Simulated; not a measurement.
**Run report: Al$_{6}$HO$_{7}$, geometry relaxation (part 1 of 4)**

- system: Al$_{6}$HO$_{7}$ (slab, 14 atoms in the cell)
- method: DFT PBE, scalar-relativistic, plane waves, PAW, spin-polarised

The structure derives from an entry of the Crystallography Open Database. The input holds or restrains some coordinates. Forces given for the steps count only the free coordinates.

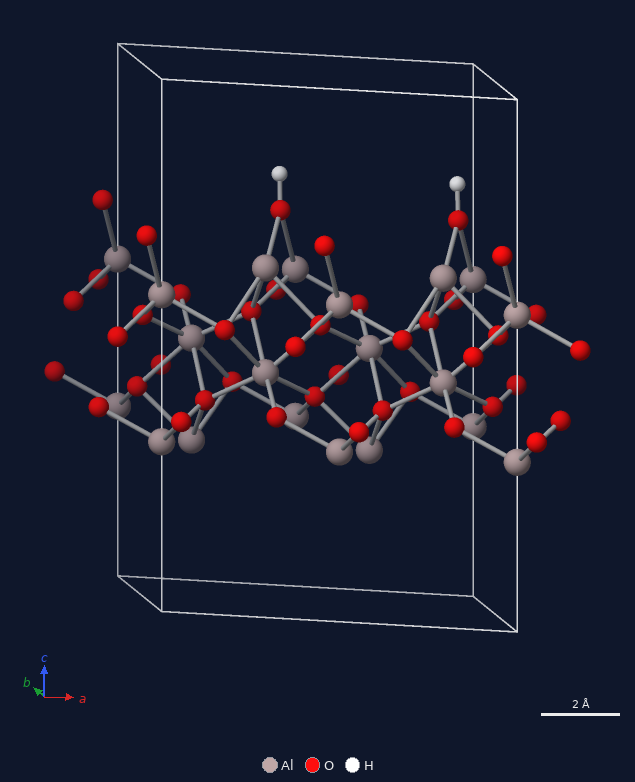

Figure 1. The structure as given in the input (ball-and-stick view of the 2 × 1 repeat of the cell, with the vacuum cut short, seen slightly off an axis; bonded neighbours outside the cell are drawn too). An atom can appear more than once, as a periodic image.

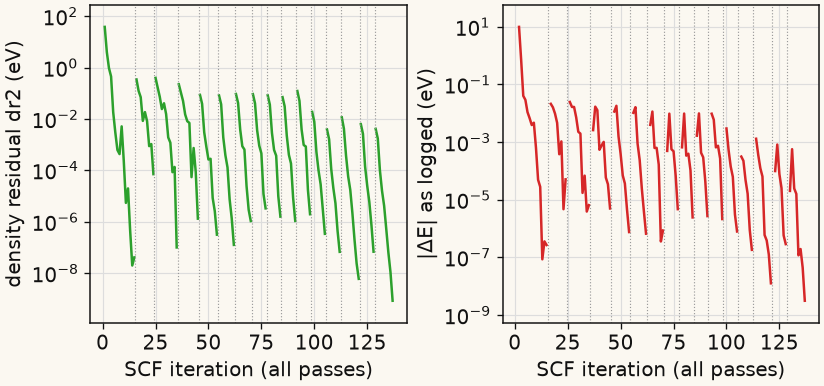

Figure 2. Convergence of the self-consistent field: density residual dr2 and size of the energy change against the SCF iteration. The dotted lines part the SCF passes of the relaxation: geometry steps, rejected trials and re-solves on a re-selected basis. The 16 passes take 7 to 15 iterations each, 137 in all.

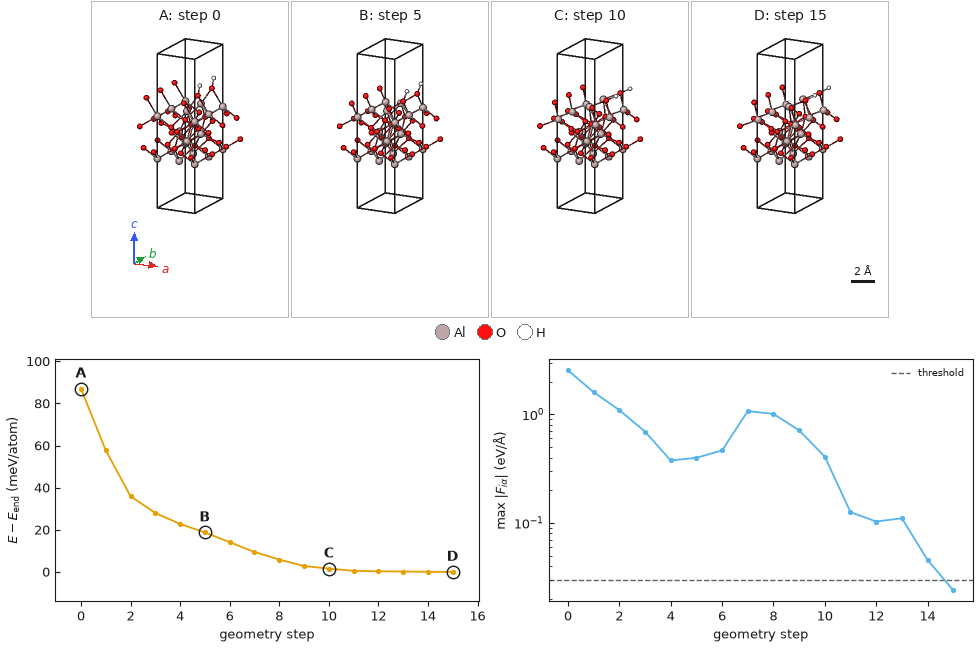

Figure 3. Frames of the restrained relaxation (ball-and-stick view of the 1 × 2 repeat of the cell, with the vacuum cut short, with bonded neighbours outside it, seen slightly off an axis) above the curves, on which the letters mark them (the first geometry is step 0 here and step 1 in the log).

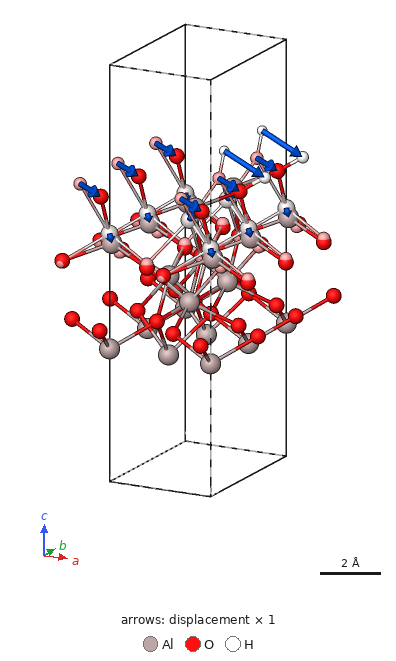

Figure 4. Start (faint) and end (solid) with the displacements as blue arrows, at true length (ball-and-stick view of the 1 × 2 repeat of the cell, with the vacuum cut short, with bonded neighbours outside it, seen slightly off an axis). H14 moves most: 1.63 Å. Largest moves by element: H 1.63 Å, O 0.94 Å, Al 0.49 Å. The cell doesn't change. Among the contacts that change: O9–Al12 2.064 → 2.598 Å, Al11–O13 2.301 → 1.801 Å, O10–Al12 2.064 → 2.337 Å, O9–Al11 1.888 → 1.757 Å. Among the angles that change: Al12–O13–H14 154.3° → 131.1°, O10–Al11–O13 144.3° → 125.9°, O10–Al12–O13 117.5° → 99.4°. After 15 geometry steps the energy has fallen by 87.1 meV per atom. Largest force component: 2.5 eV/Å at the start, 0.024 eV/Å at the end. (Atoms are counted from 1 in the order of the input.)

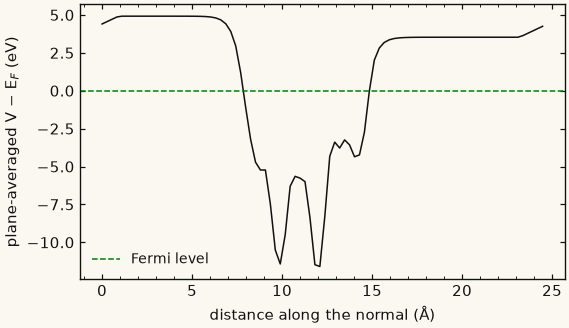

Figure 5. Plane average of the electrostatic potential energy of an electron across the cell, from the Fermi level. The vacuum level lies 3.53 eV above the Fermi level on the upper side and 4.92 eV on the lower.

The input and output of the run follow.

The input:
```yaml
crystal:
  lattice:
    - [4.8087094082, 0.0, 0.0]
    - [-2.4043547041, 4.1644645069, 0.0]
    - [0.0, 0.0, 24.748257291]
  atoms:
    - { symbol: Al, position: [0.3333333333, 0.6666666667, 0.3434585272] }
    - { symbol: Al, position: [0.0, 0.0, 0.3634097857] }
    - { symbol: O, position: [0.3333333333, 0.3604951511, 0.3976241206] }
    - { symbol: O, position: [0.6395048489, 0.9728381822, 0.3976241206] }
    - { symbol: O, position: [0.0271618178, 0.6666666667, 0.3976241206] }
    - { symbol: Al, position: [0.6666666667, 0.3333333333, 0.4318384556] }
    - { symbol: Al, position: [0.3333333333, 0.6666666667, 0.4525380095] }
    - { symbol: O, position: [0.6629487734, 0.6394705534, 0.4860465797] }
    - { symbol: O, position: [0.3605294466, 0.0234782201, 0.4860465797] }
    - { symbol: O, position: [0.9765217799, 0.3370512266, 0.4860465797] }
    - { symbol: Al, position: [0.0, 0.0, 0.5208823206] }
    - { symbol: Al, position: [0.6666666667, 0.3333333333, 0.544113015] }
    - { symbol: O, position: [0.8333333333, 0.6666666667, 0.5950256908], spin: 1.0 }
    - { symbol: H, position: [0.8511025869, 0.7572978668, 0.6305837501] }
basis:
  ecutwfc: 420
kpoints:
  mp_grid: { grid: [6, 6, 1] }
hamiltonian:
  xc: pbe
scf:
  occupations: { method: gaussian, width: 0.05 }
output:
  forces: true
  eigenvalues: true
  populations: true
magnetization:
  spin_polarized: true
relax:
  adjacent_minimum: "off"
  f_tol: 0.03
  max_steps: 70
  constraints: [{ sites: [0, 1, 2, 3, 4, 5] }]
efield:
  axis: 3
  dipole_correction: true
```

Launched with:
```bash
dft run input.yaml --threads 4 --pin off --max-ram 10240MiB --backend cpu --events-out ev --progress --plain --runs-dir out
```

What the program printed:
```
Engine: dft, x86_64-unknown-linux-gnu
Pseudopotentials: kind: paw
Pseudopotential: Al, paw, valence charge 3, recommended cutoff 420 eV (normal), Al.paw
Pseudopotential: O, paw, valence charge 6, recommended cutoff 420 eV (normal), O.paw
Pseudopotential: H, paw, valence charge 1, recommended cutoff 420 eV (normal), H.paw
Functional definition: PBE
  parameter kappa = 0.804
  parameter beta = 0.06672455060314922
  exchange = pbe_x(kappa = kappa, mu = beta*pi^2/3)
  correlation = pbe_c(beta = beta)
Crystal: 14 atoms, lattice volume = 495.601 Å³
Basis set: ecut = 420 eV, 9563 PW (Γ), exchange–correlation on 72×72×360 points (8 copies of the dense FFT grid, shifted against one another)
Bands: 45, of which v1, the nominal top of the filled ones, is band 31 counted from 1 (30 counted from 0)
Symmetry: 1 space group operations
k-points: 20 of 36 (time reversal used)
Non-local potential: Al, projectors of the file, l = 0: 2, l = 1: 2, l = 2: 1
Non-local potential: O, projectors of the file, l = 0: 2, l = 1: 2, l = 2: 1
Non-local potential: H, projectors of the file, l = 0: 2, l = 1: 1
PAW form: soft (Blöchl's): semilocal exchange-correlation on the pseudo side does not see the compensation charge
PAW one-centre angular grid: Al, 110 points (default); XC on 64 Gauss nodes
PAW one-centre angular grid: O, 110 points (default); XC on 64 Gauss nodes
PAW one-centre angular grid: H, 110 points (default); XC on 64 Gauss nodes
Initial density: superposition of atomic densities (neutral atoms: chi_scale 0, normalization atom)
Starting moments: Σ|m| = 1 μB on 1 of 14 sites
Initial wavefunctions: pseudopotential atomic-orbital guess
Functional: x = pbe(κ = 0.804, μ = 0.2195149727645171), c = pbe(β = 0.06672455060314922)
SCF iter   1: F=—  HF=-7233.627629 eV  |F-HF|=—  |Δ(HF+E_count)|=         —  Δρ=4.88e-2 (↑4.03e-2 ↓4.88e-2)  dr2=3.81e1  dr2_m=6.86e-1  M=0.054 μB ∫|m|=0.194 μB  β_m=0.30  ethr=3.10e-3  p=0.000 e·Å  D=2.97e-7 V/Å  ΔV_dip=-0.00 eV  dr2_dipole=6.83e-4  V_vac-E_F(+/−)=6.02/6.02 eV  ⟨swp⟩=9.3  Hψ=10197  notcnv=0  defer=109
efield: sawtooth ramp at fractional position 0.9370 (placed from the atoms, in the widest stretch of the axis that holds none; the zero of the levels goes with the place), width 0.1000; the density the first Hamiltonian is built on has a dipole p = 0.000 e·Å; the dipole correction subtracts the counter field D = 2.97e-7 V/Å, which shifts the + side's vacuum level by -0.00 eV against the − side's; the planar-averaged density in the ramp window peaks in size at 2.0e-6 e/Å³
preconditioner: auto → Resta (q_TF=auto, 1.924 Å⁻¹)  ε∞=1.8  [insulator: Δε(μ)=0.086 eV  Ē_g=12.830 eV  σ=0.050 eV  W_gap=0.76  n_scr=68 (ndim 8)  ℏωp=11.4 eV  f_vac=0.606  D(μ)=0.63/eV (n_scr^D=2)  ε∞_Penn≈1.8  vacuum switching on, ρ_ref=1.2e-2 e/Å³]
spin=Collinear: Resta preconditioning applied to the charge; magnetization (m = ρ↑ − ρ↓) channel mixes plain (no charge-response kernel on spin).
SCF iter   2: F=—  HF=-7223.666554 eV  |F-HF|=—  |Δ(HF+E_count)|=    9.96e0  Δρ=1.73e-2 (↑1.50e-2 ↓1.73e-2)  dr2=3.94e0  dr2_m=3.45e-1  M=0.037 μB ∫|m|=0.176 μB  β_m=0.30  ethr=3.10e-3  p=0.006 e·Å  D=2.12e-3 V/Å  ΔV_dip=-0.05 eV  dr2_dipole=7.65e-2  V_vac-E_F(+/−)=4.89/4.95 eV  ⟨swp⟩=4.0  Hψ=4811  notcnv=0  defer=356  κ⁻¹=1.0e0(r=1)
SCF iter   3: F=—  HF=-7222.954510 eV  |F-HF|=—  |Δ(HF+E_count)|=   7.12e-1  Δρ=1.14e-2 (↑1.14e-2 ↓1.05e-2)  dr2=9.47e-1  dr2_m=1.86e-1  M=0.055 μB ∫|m|=0.166 μB  β_m=0.30  ethr=3.10e-3  p=0.167 e·Å  D=6.08e-2 V/Å  ΔV_dip=-1.50 eV  dr2_dipole=4.04e-2  V_vac-E_F(+/−)=3.66/5.17 eV  ⟨swp⟩=3.4  Hψ=3389  notcnv=0  defer=357  κ⁻¹=5.1e-2(r=2)
SCF iter   4: F=—  HF=-7222.914198 eV  |F-HF|=—  |Δ(HF+E_count)|=   4.03e-2  Δρ=8.78e-3 (↑8.78e-3 ↓7.57e-3)  dr2=4.49e-1  dr2_m=1.10e-1  M=0.016 μB ∫|m|=0.115 μB  β_m=0.30  ethr=1.55e-3  p=0.104 e·Å  D=3.81e-2 V/Å  ΔV_dip=-0.94 eV  dr2_dipole=2.61e-2  V_vac-E_F(+/−)=3.89/4.83 eV  ⟨swp⟩=2.4  Hψ=2252  notcnv=0  defer=356  κ⁻¹=6.8e-3(r=3)
SCF iter   5: F=—  HF=-7222.884901 eV  |F-HF|=—  |Δ(HF+E_count)|=   2.93e-2  Δρ=4.09e-3 (↑3.43e-3 ↓4.09e-3)  dr2=1.83e-2  dr2_m=6.17e-2  M=-0.001 μB ∫|m|=0.098 μB  β_m=0.30  ethr=7.36e-4  p=0.192 e·Å  D=7.00e-2 V/Å  ΔV_dip=-1.73 eV  dr2_dipole=1.26e-3  V_vac-E_F(+/−)=3.23/4.96 eV  ⟨swp⟩=4.2  Hψ=2733  notcnv=0  defer=360  κ⁻¹=8.1e-5(r=4)
SCF iter   6: F=—  HF=-7222.895914 eV  |F-HF|=—  |Δ(HF+E_count)|=   1.10e-2  Δρ=2.94e-3 (↑2.94e-3 ↓2.69e-3)  dr2=2.96e-3  dr2_m=3.53e-2  M=0.000 μB ∫|m|=0.078 μB  β_m=0.30  ethr=3.00e-5  p=0.206 e·Å  D=7.53e-2 V/Å  ΔV_dip=-1.86 eV  dr2_dipole=8.39e-5  V_vac-E_F(+/−)=3.07/4.93 eV  ⟨swp⟩=3.0  Hψ=3445  notcnv=0  defer=345  κ⁻¹=7.3e-5(r=5)
SCF iter   7: F=—  HF=-7222.902692 eV  |F-HF|=—  |Δ(HF+E_count)|=   6.78e-3  Δρ=2.14e-3 (↑2.12e-3 ↓2.14e-3)  dr2=6.17e-4  dr2_m=2.04e-2  M=0.004 μB ∫|m|=0.062 μB  β_m=0.31  ethr=4.85e-6  p=0.209 e·Å  D=7.64e-2 V/Å  ΔV_dip=-1.89 eV  dr2_dipole=8.98e-5  V_vac-E_F(+/−)=3.04/4.93 eV  ⟨swp⟩=2.1  Hψ=2700  notcnv=0  defer=345
Mixer restart at iter 7: flushing history
spin-set hold released at iteration 7 (site moments contracting): the magnetisation degrees of freedom join the quasi-Newton model from the next iteration; the mixer history was flushed
SCF iter   8: F=—  HF=-7222.906613 eV  |F-HF|=—  |Δ(HF+E_count)|=   3.92e-3  Δρ=1.63e-3 (↑1.63e-3 ↓1.62e-3)  dr2=4.28e-4  dr2_m=1.19e-2  M=-0.000 μB ∫|m|=0.050 μB  β_m=0.30  ethr=1.01e-6  p=0.205 e·Å  D=7.50e-2 V/Å  ΔV_dip=-1.86 eV  dr2_dipole=5.81e-5  V_vac-E_F(+/−)=3.06/4.92 eV  ⟨swp⟩=2.3  Hψ=2581  notcnv=0  defer=345  κ⁻¹=1.0e0(r=1)
density mixer auto → broyden: gapped, with many states about μ (density of states about μ 0.40 of a free-electron gas's, 68 screened modes)
SCF iter   9: F=—  HF=-7222.911333 eV  |F-HF|=—  |Δ(HF+E_count)|=   4.72e-3  Δρ=7.43e-4 (↑6.11e-4 ↓7.43e-4)  dr2=5.12e-3  dr2_m=2.02e-3  M=0.004 μB ∫|m|=0.027 μB  β_m=0.35  ethr=7.02e-7  p=0.213 e·Å  D=7.77e-2 V/Å  ΔV_dip=-1.92 eV  dr2_dipole=1.88e-3  V_vac-E_F(+/−)=3.01/4.93 eV  ⟨swp⟩=3.2  Hψ=3565  notcnv=0  defer=345  κ⁻¹=1.5e-1(r=2)
SCF iter  10: F=—  HF=-7222.911973 eV  |F-HF|=—  |Δ(HF+E_count)|=   6.40e-4  Δρ=1.24e-4 (↑1.24e-4 ↓1.07e-4)  dr2=2.28e-4  dr2_m=5.41e-5  M=-0.001 μB ∫|m|=0.010 μB  β_m=0.30  ethr=7.02e-7  p=0.204 e·Å  D=7.45e-2 V/Å  ΔV_dip=-1.84 eV  dr2_dipole=8.41e-5  V_vac-E_F(+/−)=3.06/4.91 eV  ⟨swp⟩=3.1  Hψ=3046  notcnv=0  defer=345  κ⁻¹=3.5e-4(r=3)
SCF iter  11: F=—  HF=-7222.912022 eV  |F-HF|=—  |Δ(HF+E_count)|=   4.93e-5  Δρ=5.86e-5 (↑5.86e-5 ↓5.30e-5)  dr2=5.39e-6  dr2_m=1.29e-5  M=-0.001 μB ∫|m|=0.007 μB  β_m=0.57  ethr=3.69e-8  p=0.207 e·Å  D=7.55e-2 V/Å  ΔV_dip=-1.87 eV  dr2_dipole=1.30e-6  V_vac-E_F(+/−)=3.04/4.91 eV  ⟨swp⟩=23.0  Hψ=16214  notcnv=0  κ⁻¹=1.4e-4(r=4)
SCF iter  12: F=—  HF=-7222.912050 eV  |F-HF|=—  |Δ(HF+E_count)|=   2.81e-5  Δρ=1.74e-5 (↑1.74e-5 ↓1.53e-5)  dr2=1.97e-5  dr2_m=7.95e-7  M=-0.001 μB ∫|m|=0.004 μB  β_m=0.79  ethr=8.83e-9  p=0.207 e·Å  D=7.57e-2 V/Å  ΔV_dip=-1.87 eV  dr2_dipole=7.29e-6  V_vac-E_F(+/−)=3.04/4.91 eV  ⟨swp⟩=11.1  Hψ=8426  notcnv=0  κ⁻¹=1.2e-4(r=5)
SCF iter  13: F=—  HF=-7222.912050 eV  |F-HF|=—  |Δ(HF+E_count)|=   8.58e-8  Δρ=4.78e-6 (↑4.78e-6 ↓4.76e-6)  dr2=4.66e-7  dr2_m=6.35e-8  M=-0.001 μB ∫|m|=0.003 μB  β_m=0.84  ethr=8.83e-9  p=0.207 e·Å  D=7.55e-2 V/Å  ΔV_dip=-1.87 eV  dr2_dipole=1.47e-7  V_vac-E_F(+/−)=3.04/4.91 eV  ⟨swp⟩=8.9  Hψ=6937  notcnv=0  κ⁻¹=5.3e-6(r=6)
SCF iter  14: F=—  HF=-7222.912050 eV  |F-HF|=—  |Δ(HF+E_count)|=   3.60e-7  Δρ=2.71e-6 (↑2.57e-6 ↓2.71e-6)  dr2=1.97e-8  dr2_m=2.24e-8  M=-0.001 μB ∫|m|=0.003 μB  β_m=1.20  ethr=7.64e-10  p=0.207 e·Å  D=7.54e-2 V/Å  ΔV_dip=-1.87 eV  dr2_dipole=8.22e-10  V_vac-E_F(+/−)=3.04/4.91 eV  ⟨swp⟩=5.4  Hψ=4754  notcnv=0  κ⁻¹=8.8e-7(r=7)
SCF iter  15: F=-7222.912051 eV  HF=-7222.912051 eV  |F-HF|=3.04e-8  |Δ(HF+E_count)|=   2.69e-7  Δρ=1.41e-6 (↑1.41e-6 ↓1.16e-6)  dr2=4.08e-8  dr2_m=6.46e-9  M=-0.001 μB ∫|m|=0.002 μB  ethr=3.22e-11  p=0.207 e·Å  D=7.54e-2 V/Å  ΔV_dip=-1.87 eV  dr2_dipole=1.44e-8  V_vac-E_F(+/−)=3.04/4.91 eV  ⟨swp⟩=4.4  Hψ=4708  notcnv=0
WARN: the starting moments were not kept: the SCF closed with an absolute magnetisation of 1.9e-3 μB, where they sum to 1 μB in size (1 site). That is at most 0.1 of that sum. Measured as dr2_m measures the in/out step, that magnetisation stands 2.3e-7 eV from none, at or under the dr2_threshold of 2.3e-5 eV: it is no larger than a step whose dr2_m would equal this threshold. The system may hold no moment; this SCF shows only that its start led to no more than that. To try another start: raise the starting moments (crystal.atoms[].spin, magnetization.per_species, magnetization.initial_magnetization, or on a non-collinear deck that types none of these the spinor_matrix: blocks that start its atoms; where the total moment is fixed, keep their sum and leave initial_magnetization as it is; typed ones take the place of any that the run laid by itself, positive ones on a crystal's lanthanoids without a Hubbard term where scf.initial_density.shell_occupations: [] is typed) or, if the notice of its spin-set hold's release reads "site moments contracting" or "site moments show no strong build", lengthen the hold (scf.mixing.spin_hold: { on: { confirm: 4 } }). Each may lead to a state that holds a moment. A second SCF, from the converged charge density, with the starting moments and any scf.initial_density.shell_occupations laid on it anew, would have followed, and was not run: the deck does not ask for one (magnetization.retry_lost_moments is false, the default). To let it run, set magnetization.retry_lost_moments: true and run the deck again, where that key's refused combinations let it; where memory then withholds it, that run's warning says so.
SCF 1 converged in 15 iterations: F = -7222.912051 eV  dr2 = 4.08e-8
  greatest PAW one-centre occupation: 0.864 electrons in one spin orbital (limit 2), on the O atom at site 8 (counted from 0), in its partial waves of l = 0
relax step   1: F+E_penalty+E_count = -7222.91205064 eV  Δ(F+E_penalty+E_count) = +0.000e0 eV  max|allowed force component| = 2.547e0 eV/Å  Δτ_max = 0.0000 Å  (15 SCF iters, dr2 threshold 2.25e-5 eV, accepted)
Initial density: handed on by an earlier stage of this run
Starting moments: Σ|m| = 1 μB on 1 of 14 sites; this step starts from the density that it was given
Initial wavefunctions: those handed on with the density
iter 1 solved again at ethr=5.57e-4 eV; its pass at ethr=3.10e-3 eV (dr2=3.40e-1 eV) is discarded
```

The PBE relaxation behind this (14 atoms in its input) took 15 min of wall time on 4 threads of AMD EPYC (Zen 3), with a peak memory of 1.4 GiB. The host was shared, and the program was a development build.
